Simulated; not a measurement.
# H_i in Al₃GaN₄: formation energy and charge states

An H interstitial, placed behind an N atom, on its antibonding side (H_i) in Al₃GaN₄ (Pm), in a supercell of 96 atoms. The total energies were computed with PBEsol. Formation energies are given with chemical potentials of the pure elements. The solid line is the lowest formation energy, dotted lines continue each charge state, and the slope is the charge.

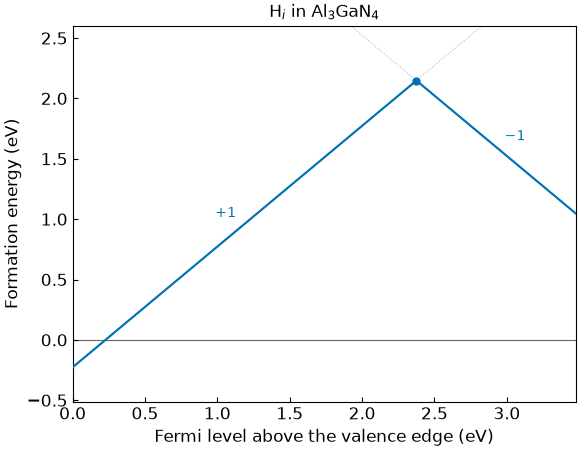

As the Fermi level rises through the gap, the lowest state goes +1 → −1. The transition level is ε(+1/−1) = 2.38 eV, counted from the valence edge. 0 is never the lowest state: the defect goes from +1 straight to −1, which is called negative-U behaviour. The formation energy is negative below about 0.2 eV; the crystal would take up the defect until the Fermi level leaves that range.

Charge states from +1 to −1 were run. Only this site was run; in some charge states another one may be lower. Charged states carry corrections for the periodic images and the potential's zero, of up to 0.25 eV. The gap of 3.48 eV is that of PBEsol, which is as a rule too small; with a hybrid functional levels can move by an eV or more too. The chemical potential of H is that of the pure element; where a compound with the host's elements holds it more firmly, the true limit is lower, which raises all these energies alike and leaves the levels alone. Whether Al₃GaN₄ takes this structure at room conditions isn't tested here.

Measured cost of this study's runs, whether or not they are used above, all on 4 threads of Arm Neoverse V1, shared host:

| run | level | formula | atoms | charge | k-mesh | cutoff | runs | wall time |
| --- | --- | --- | --- | --- | --- | --- | --- | --- |
| relaxation of atoms | PBEsol | Al36Ga12HN48 | 97 | -1 | 1×1×1 | 420 eV | 1 | 3.3 min |
| relaxation of atoms | PBEsol, spin-polarised | Al36Ga12HN48 | 97 | 0 | 1×1×1 | 420 eV | 1 | 6.2 min |
| relaxation of atoms | PBEsol | Al36Ga12HN48 | 97 | +1 | 1×1×1 | 420 eV | 1 | 2.1 min |
| relaxation of atoms | PBEsol | Al3GaN4 | 48 | 0 | 2×1×1 | 420 eV | 1 | 16 s |
| SCF and bands | PBEsol | Al3GaN4 | 8 | 0 | 6×9×5 | 420 eV | 2 | 18 s each |
| SCF, from a saved state | PBEsol | Al36Ga12HN48 | 97 | -1 | 2×2×2 | 420 eV | 1 | 2.4 min |
| SCF, from a saved state | PBEsol, spin-polarised | Al36Ga12HN48 | 97 | 0 | 2×2×2 | 420 eV | 2 | 6.8 to 6.9 min each |
| SCF and fields at the nuclei, from a saved state | PBEsol, spin-polarised | Al36Ga12HN48 | 97 | 0 | 2×2×2 | 420 eV | 1 | 6.6 min |
| SCF, from a saved state | PBEsol | Al36Ga12HN48 | 97 | +1 | 2×2×2 | 420 eV | 1 | 2.4 min |
| SCF | PBEsol | Al3GaN4 | 48 | 0 | 4×2×2 | 420 eV | 1 | 24 s |
| place-levels (post-processing) | PBEsol | Al36Ga12HN48 | 97 | 0 | – | – | 1 | 0.38 s |

Each time is that of one step. Some steps read the files of earlier runs, which need not all be listed here.
